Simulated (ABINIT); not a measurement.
# TlCl (Pm-3m): least direct gap against volume

The cell of TlCl (Pm-3m) is scaled evenly and the response computed anew at each volume, on one mesh.

It takes space group Pm-3m (No. 221, cubic). The conventional cell has a = 3.834 Å, b = 3.834 Å, c = 3.834 Å, α = 90.00°, β = 90.00°, γ = 90.00°. Around Tl on site a lie 8 Cl at 3.32 Å. Cl on site b has 8 Tl at 3.32 Å as nearest neighbours.

Method: ABINIT 10.8.3, PBE, independent particles, k-mesh 9×9×9, Lorentzian half width 0.04 eV.

Launch of the response step: `optic optic.abi`. The series took 4.3 min in all, its band step included, on 4 threads of Intel(R) Xeon(R) Processor @ 2.70GHz, with other jobs on the host.

| V/V₀ | V (Å³, primitive cell) | least direct gap (eV) |
| --- | --- | --- |
| 0.94 | 52.98 | ? |
| 0.97 | 54.67 | 2.3179 |
| 1.00 | 56.36 | 2.3719 |
| 1.03 | 58.05 | 2.4220 |
| 1.06 | 59.74 | 2.4679 |

For small changes the quantity should be close to linear in ln V.

Working, on the rows shown:

| x = ln(V/V₀) | y = least direct gap |
| --- | --- |
| -0.0304592 | 2.3179 |
| 0 | 2.3719 |
| 0.0295588 | 2.422 |
| 0.0582689 | 2.4679 |

Means: x̄ = 0.014342, ȳ = 2.3949. Σ(x − x̄)(y − ȳ) = 0.007399, Σ(x − x̄)² = 0.004374. Slope = 0.007399 / 0.004374 = 1.692; intercept = ȳ − slope · x̄ = 2.3707. The line misses the rows shown by at most 0.0013 eV.

Question: Fill in the last column of the withheld row.

Answer: At x = -0.061875 the line gives y = 2.266 eV. The run gave 2.2600 eV, so the extrapolation is off by 0.006 eV, 3 % of the range in the table.

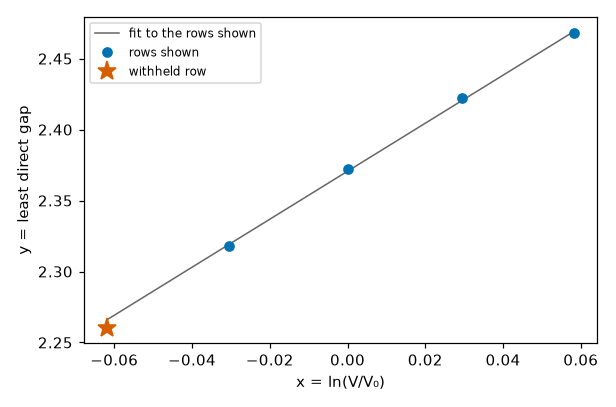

Between the rows on either side of x = 0 the slope is (2.422 − 2.3179) / (0.029559 − (-0.030459)) = 1.734. That is a volume deformation potential of 1.7 eV: the least direct gap on this mesh narrows by 17 meV for each per cent of compression. The cell comes from an older database entry, whose edges can be off by a per cent or so. Spin-orbit coupling is left out.
